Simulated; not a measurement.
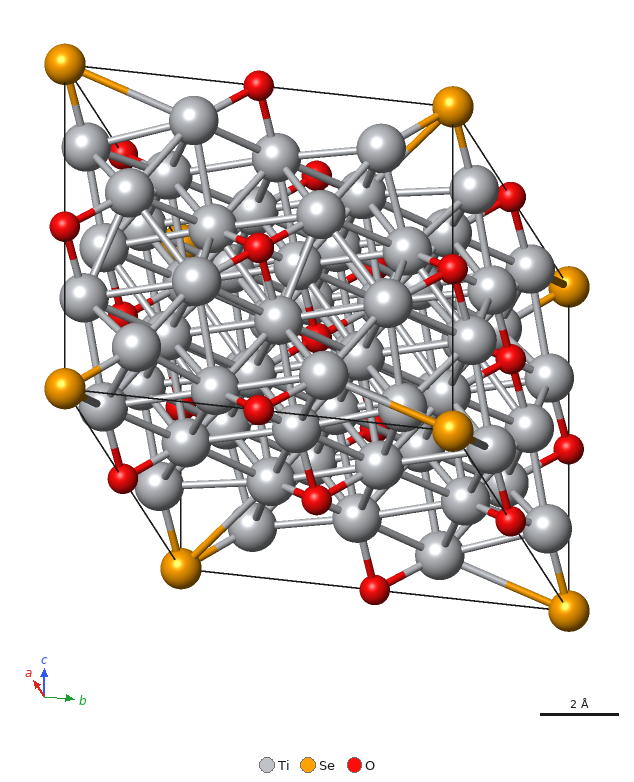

The structure as given in the input (ball-and-stick view of the cell of the calculation, seen at an oblique angle). An atom can appear more than once, as a periodic image.

# Ti48SeO7 (charge +1): single-point calculation (part 1 of 3)

- system: Ti48SeO7 (defect cell, 56 atoms in the cell, total charge +1)
- method: DFT PBE, scalar-relativistic, plane waves, PAW, spin-polarised

The structure derives from an entry of the Crystallography Open Database.

**Log**
```
Engine: dft, aarch64-unknown-linux-gnu
Pseudopotentials: kind: paw
Pseudopotential: Ti, paw, valence charge 12, recommended cutoff 420 eV (normal), Ti.paw
Pseudopotential: Se, paw, valence charge 16, recommended cutoff 420 eV (normal), Se.paw
Pseudopotential: O, paw, valence charge 6, recommended cutoff 420 eV (normal), O.paw
Functional definition: PBE
  parameter kappa = 0.804
  parameter beta = 0.06672455060314922
  exchange = pbe_x(kappa = kappa, mu = beta*pi^2/3)
  correlation = pbe_c(beta = beta)
Crystal: 56 atoms, lattice volume = 864.239 Å³
Basis set: ecut = 420 eV, 16855 PW (Γ), exchange–correlation on 144×144×128 points (8 copies of the dense FFT grid, shifted against one another)
Bands: 381, of which v1, the nominal top of the filled ones, is band 317 counted from 1 (316 counted from 0)
Symmetry: 1 space group operations
Space group: P1 (ITA 1), of the structure as read, at distance tolerance 9.5e-5 Å
Magnetic group: BNS 1.1 (UNI 1), of the structure as read, at distance tolerance 9.5e-5 Å
k-points: 5 of 9 (time reversal used)
Non-local potential: Ti, projectors of the file, l = 0: 3, l = 1: 2, l = 2: 3, l = 3: 1
Non-local potential: Se, projectors of the file, l = 0: 2, l = 1: 2, l = 2: 3, l = 3: 1
Non-local potential: O, projectors of the file, l = 0: 2, l = 1: 2, l = 2: 1
PAW form: soft (Blöchl's): semilocal exchange-correlation on the pseudo side does not see the compensation charge
PAW one-centre angular grid: Ti, 590 points (default); XC on 64 Gauss nodes
PAW one-centre angular grid: Se, 590 points (default); XC on 64 Gauss nodes
PAW one-centre angular grid: O, 110 points (default); XC on 64 Gauss nodes
Initial density: superposition of atomic densities (chi_scale 0.1, normalization cell, long waves kept (reshape's long-wave potential 0.08 eV rms))
Starting moments: Σ|m| = 1.4 μB on 7 of 56 sites
Initial wavefunctions: pseudopotential atomic-orbital guess
Functional: x = pbe(κ = 0.804, μ = 0.2195149727645171), c = pbe(β = 0.06672455060314922)
SCF iter   1: F=—  HF=-129491.307987 eV  |F-HF|=—  |Δ(HF+E_count)|=         —  Δρ=5.20e-2 (↑5.19e-2 ↓5.20e-2)  dr2=1.70e2  dr2_m=9.19e-2  M=0.039 μB ∫|m|=0.335 μB  β_m=0.30  ethr=3.10e-3  ⟨swp⟩=7.7  Hψ=17111  notcnv=0
Mixer restart at iter 1: flushing history
preconditioner: auto → Kerker (q_TF=auto, 2.590 Å⁻¹)  [metal: Δε(μ)=0.003 eV  Ē_g=4.018 eV  σ=0.050 eV  W_gap=0.03  n_scr=252 (ndim 8)  ℏωp=19.5 eV  f_vac=0.000  D(μ)=25.87/eV (n_scr^D=186)]
spin=Collinear: Kerker preconditioning applied to the charge; magnetization (m = ρ↑ − ρ↓) channel mixes plain (no charge-response kernel on spin).
SCF iter   2: F=—  HF=-129471.096143 eV  |F-HF|=—  |Δ(HF+E_count)|=    2.02e1  Δρ=2.20e-2 (↑2.18e-2 ↓2.20e-2)  dr2=5.06e1  dr2_m=4.61e-2  M=0.037 μB ∫|m|=0.325 μB  β_m=0.40  ethr=3.10e-3  ⟨swp⟩=3.0  Hψ=6164  notcnv=0  defer=454
SCF iter   3: F=—  HF=-129464.559375 eV  |F-HF|=—  |Δ(HF+E_count)|=    6.54e0  Δρ=1.18e-2 (↑1.18e-2 ↓1.18e-2)  dr2=1.60e1  dr2_m=1.05e-2  M=0.028 μB ∫|m|=0.269 μB  β_m=0.56  ethr=3.10e-3  ⟨swp⟩=2.0  Hψ=5717  notcnv=0  defer=462
SCF iter   4: F=—  HF=-129461.516944 eV  |F-HF|=—  |Δ(HF+E_count)|=    3.04e0  Δρ=9.60e-3 (↑9.57e-3 ↓9.60e-3)  dr2=9.27e0  dr2_m=2.26e-4  M=-0.013 μB ∫|m|=0.131 μB  β_m=0.50  ethr=2.53e-3  ⟨swp⟩=2.0  Hψ=5690  notcnv=0  defer=470
SCF iter   5: F=—  HF=-129460.799399 eV  |F-HF|=—  |Δ(HF+E_count)|=   7.18e-1  Δρ=3.42e-3 (↑3.42e-3 ↓3.38e-3)  dr2=6.26e-1  dr2_m=1.17e-4  M=-0.026 μB ∫|m|=0.089 μB  β_m=0.57  ethr=1.46e-3  ⟨swp⟩=2.0  Hψ=4550  notcnv=0  defer=470
SCF iter   6: F=—  HF=-129460.846284 eV  |F-HF|=—  |Δ(HF+E_count)|=   4.69e-2  Δρ=2.16e-3 (↑2.16e-3 ↓2.14e-3)  dr2=2.76e-1  dr2_m=4.01e-5  M=-0.024 μB ∫|m|=0.057 μB  β_m=0.52  ethr=9.88e-5  ⟨swp⟩=2.2  Hψ=5420  notcnv=0  defer=488
SCF iter   7: F=—  HF=-129460.846143 eV  |F-HF|=—  |Δ(HF+E_count)|=   1.42e-4  Δρ=9.96e-4 (↑9.90e-4 ↓9.96e-4)  dr2=6.69e-2  dr2_m=2.03e-5  M=-0.021 μB ∫|m|=0.046 μB  β_m=0.57  ethr=4.35e-5  ⟨swp⟩=2.0  Hψ=4688  notcnv=0  defer=488
SCF iter   8: F=—  HF=-129460.843836 eV  |F-HF|=—  |Δ(HF+E_count)|=   2.31e-3  Δρ=4.18e-4 (↑4.14e-4 ↓4.18e-4)  dr2=1.16e-2  dr2_m=2.34e-6  M=-0.016 μB ∫|m|=0.033 μB  β_m=0.61  ethr=1.06e-5  ⟨swp⟩=2.0  Hψ=4942  notcnv=0  defer=488
SCF iter   9: F=—  HF=-129460.844084 eV  |F-HF|=—  |Δ(HF+E_count)|=   2.47e-4  Δρ=3.18e-4 (↑3.16e-4 ↓3.18e-4)  dr2=7.35e-3  dr2_m=9.99e-7  M=-0.014 μB ∫|m|=0.025 μB  β_m=0.51  ethr=1.84e-6  ⟨swp⟩=2.0  Hψ=4826  notcnv=0  defer=488
SCF iter  10: F=—  HF=-129460.844079 eV  |F-HF|=—  |Δ(HF+E_count)|=   4.41e-6  Δρ=8.91e-5 (↑8.54e-5 ↓8.91e-5)  dr2=4.54e-4  dr2_m=6.09e-7  M=-0.013 μB ∫|m|=0.022 μB  β_m=0.55  ethr=1.16e-6  ⟨swp⟩=2.0  Hψ=4540  notcnv=0  defer=488
SCF iter  11: F=—  HF=-129460.844107 eV  |F-HF|=—  |Δ(HF+E_count)|=   2.72e-5  Δρ=3.82e-5 (↑3.61e-5 ↓3.82e-5)  dr2=9.01e-5  dr2_m=3.36e-7  M=-0.012 μB ∫|m|=0.018 μB  β_m=0.68  ethr=7.17e-8  ⟨swp⟩=2.0  Hψ=4806  notcnv=0  defer=488
SCF iter  12: F=—  HF=-129460.844125 eV  |F-HF|=—  |Δ(HF+E_count)|=   1.80e-5  Δρ=3.84e-5 (↑3.59e-5 ↓3.84e-5)  dr2=1.16e-4  dr2_m=1.38e-7  M=-0.010 μB ∫|m|=0.015 μB  β_m=0.68  ethr=1.42e-8  ⟨swp⟩=2.0  Hψ=4986  notcnv=0  defer=488
SCF iter  13: F=—  HF=-129460.844117 eV  |F-HF|=—  |Δ(HF+E_count)|=   7.21e-6  Δρ=1.77e-5 (↑1.77e-5 ↓1.42e-5)  dr2=1.46e-5  dr2_m=8.84e-8  M=-0.010 μB ∫|m|=0.013 μB  β_m=0.59  ethr=1.42e-8  ⟨swp⟩=2.0  Hψ=4549  notcnv=0  defer=488
SCF iter  14: F=—  HF=-129460.844120 eV  |F-HF|=—  |Δ(HF+E_count)|=   2.38e-6  Δρ=7.33e-6 (↑7.33e-6 ↓5.76e-6)  dr2=3.44e-6  dr2_m=6.73e-8  M=-0.009 μB ∫|m|=0.012 μB  β_m=0.63  ethr=2.31e-9  ⟨swp⟩=2.0  Hψ=4982  notcnv=0  defer=488
SCF iter  15: F=—  HF=-129460.844120 eV  |F-HF|=—  |Δ(HF+E_count)|=   1.89e-7  Δρ=5.08e-6 (↑4.02e-6 ↓5.08e-6)  dr2=1.57e-6  dr2_m=4.71e-8  M=-0.008 μB ∫|m|=0.011 μB  β_m=0.66  ethr=5.44e-10  ⟨swp⟩=2.0  Hψ=4589  notcnv=0  defer=488
SCF iter  16: F=—  HF=-129460.844120 eV  |F-HF|=—  |Δ(HF+E_count)|=   2.08e-9  Δρ=3.68e-6 (↑3.36e-6 ↓3.68e-6)  dr2=5.90e-7  dr2_m=3.10e-8  M=-0.008 μB ∫|m|=0.010 μB  β_m=0.66  ethr=2.47e-10  ⟨swp⟩=2.0  Hψ=4528  notcnv=0  defer=488
SCF iter  17: F=—  HF=-129460.844120 eV  |F-HF|=—  |Δ(HF+E_count)|=   1.56e-8  Δρ=2.90e-6 (↑2.51e-6 ↓2.90e-6)  dr2=4.42e-7  dr2_m=2.19e-8  M=-0.007 μB ∫|m|=0.009 μB  β_m=0.62  ethr=9.32e-11  ⟨swp⟩=2.0  Hψ=4674  notcnv=0  defer=488
SCF iter  18: F=—  HF=-129460.844120 eV  |F-HF|=—  |Δ(HF+E_count)|=   3.11e-8  Δρ=2.38e-6 (↑2.38e-6 ↓2.20e-6)  dr2=2.15e-7  dr2_m=1.51e-8  M=-0.006 μB ∫|m|=0.008 μB  β_m=0.55  ethr=6.98e-11  ⟨swp⟩=2.0  Hψ=4521  notcnv=0  defer=488
SCF iter  19: F=—  HF=-129460.844120 eV  |F-HF|=—  |Δ(HF+E_count)|=   1.34e-8  Δρ=1.48e-6 (↑1.21e-6 ↓1.48e-6)  dr2=4.35e-8  dr2_m=1.05e-8  M=-0.006 μB ∫|m|=0.007 μB  β_m=0.59  ethr=3.40e-11  ⟨swp⟩=2.0  Hψ=4625  notcnv=0  defer=488
SCF iter  20: F=—  HF=-129460.844120 eV  |F-HF|=—  |Δ(HF+E_count)|=   2.37e-8  Δρ=1.46e-6 (↑1.44e-6 ↓1.46e-6)  dr2=8.83e-8  dr2_m=7.74e-9  M=-0.005 μB ∫|m|=0.006 μB  β_m=0.53  ethr=6.88e-12  ⟨swp⟩=2.0  Hψ=5001  notcnv=0  defer=488
SCF iter  21: F=—  HF=-129460.844120 eV  |F-HF|=—  |Δ(HF+E_count)|=   2.43e-8  Δρ=9.23e-7 (↑9.23e-7 ↓7.84e-7)  dr2=9.66e-9  dr2_m=4.49e-9  M=-0.004 μB ∫|m|=0.005 μB  β_m=0.67  ethr=6.88e-12  ⟨swp⟩=2.7  Hψ=7498  notcnv=0  defer=488
SCF iter  22: F=—  HF=-129460.844120 eV  |F-HF|=—  |Δ(HF+E_count)|=   1.15e-8  Δρ=7.33e-7 (↑7.13e-7 ↓7.33e-7)  dr2=3.86e-9  dr2_m=3.37e-9  M=-0.003 μB ∫|m|=0.004 μB  β_m=0.83  ethr=1.53e-12  ⟨swp⟩=9.2  Hψ=15427  notcnv=0
SCF iter  23: F=—  HF=-129460.844120 eV  |F-HF|=—  |Δ(HF+E_count)|=   1.28e-8  Δρ=6.20e-7 (↑6.02e-7 ↓6.20e-7)  dr2=8.38e-9  dr2_m=2.04e-9  M=-0.002 μB ∫|m|=0.003 μB  β_m=0.92  ethr=1.00e-12  ⟨swp⟩=3.0  Hψ=7437  notcnv=0
SCF iter  24: F=—  HF=-129460.844120 eV  |F-HF|=—  |Δ(HF+E_count)|=   1.50e-8  Δρ=7.62e-7 (↑7.27e-7 ↓7.62e-7)  dr2=3.40e-8  dr2_m=7.48e-10  M=-0.001 μB ∫|m|=0.001 μB  β_m=0.74  ethr=1.00e-12  ⟨swp⟩=3.0  Hψ=7990  notcnv=0  recentre
SCF iter  25: F=-129460.844120 eV  HF=-129460.844120 eV  |F-HF|=1.13e-8  |Δ(HF+E_count)|=  9.46e-10  Δρ=4.81e-7 (↑4.81e-7 ↓4.52e-7)  dr2=1.21e-8  dr2_m=4.15e-10  M=-0.001 μB ∫|m|=0.001 μB  ethr=1.00e-12  ⟨swp⟩=3.0  Hψ=7367  notcnv=0
SCF 1 converged in 25 iterations: F = -129460.844120 eV  dr2 = 1.21e-8
  greatest PAW one-centre occupation: 1.000 electrons in one spin orbital (limit 2), on the Se atom at site 48 (counted from 0), in its partial waves of l = 2
```

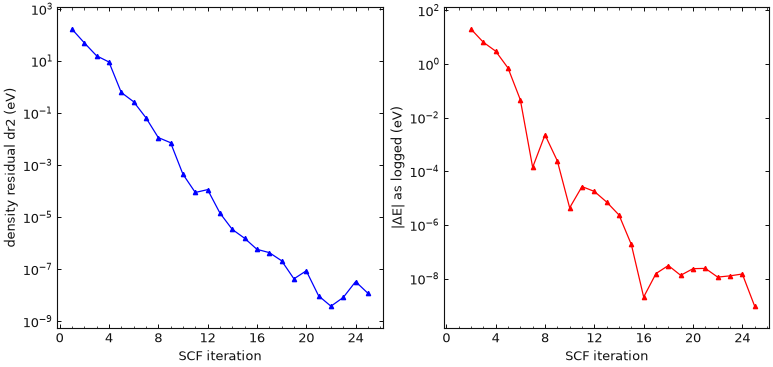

Convergence of the self-consistent field: density residual dr2 and size of the energy change against the SCF iteration. The residual falls unevenly and jumps up by a factor of two or more 3 times on the way down.

```
WARN: the starting moments were not kept: the SCF closed with an absolute magnetisation of 7.8e-4 μB, where they sum to 1.4 μB in size (7 sites). That is at most 0.1 of that sum. Measured as dr2_m measures the in/out step, that magnetisation stands 5.9e-9 eV from none, at or under the dr2_threshold of 1.0e-7 eV: it is no larger than a step whose dr2_m would equal this threshold. The system may hold no moment; this SCF shows only that its start led to no more than that. To try another start: raise the starting moments (crystal.atoms[].spin, magnetization.per_species, magnetization.initial_magnetization, or on a non-collinear deck that types none of these the spinor_matrix: blocks that start its atoms; where the total moment is fixed, keep their sum and leave initial_magnetization as it is; typed ones take the place of any that the run laid by itself, positive ones on a crystal's lanthanoids without a Hubbard term where scf.initial_density.shell_occupations: [] is typed) or, if the notice of its spin-set hold's release reads "site moments contracting" or "site moments show no strong build", lengthen the hold (scf.mixing.spin_hold: { on: { confirm: 4 } }). Each may lead to a state that holds a moment. A second SCF, from the converged charge density, with the starting moments and any scf.initial_density.shell_occupations laid on it anew, would have followed, and was not run: the deck does not ask for one (magnetization.retry_lost_moments is false, the default). To let it run, set magnetization.retry_lost_moments: true and run the deck again, where that key's refused combinations let it; where memory then withholds it, that run's warning says so.
SCF converged after 25 iterations
Magnetization: -0.0005 μB (316.4997 up, 316.5003 down)
Absolute magnetization: 0.0008 μB (∫|ρ↑−ρ↓|, with the PAW one-centre terms)
Spin contamination: 0.0000 ħ² per cell (⟨S²⟩ above its minimum at these occupations)
```

Run time: the run behind this (56 atoms in its input) needed 7.3 min of wall time on 8 threads of Arm Neoverse V2, with a peak memory of 11 GiB. Command: `dft run input.yaml --threads 8 --pin off --max-ram 16384MiB --backend cpu --events-out ev --progress --plain --runs-dir out`. The host was shared, and the program was a development build.
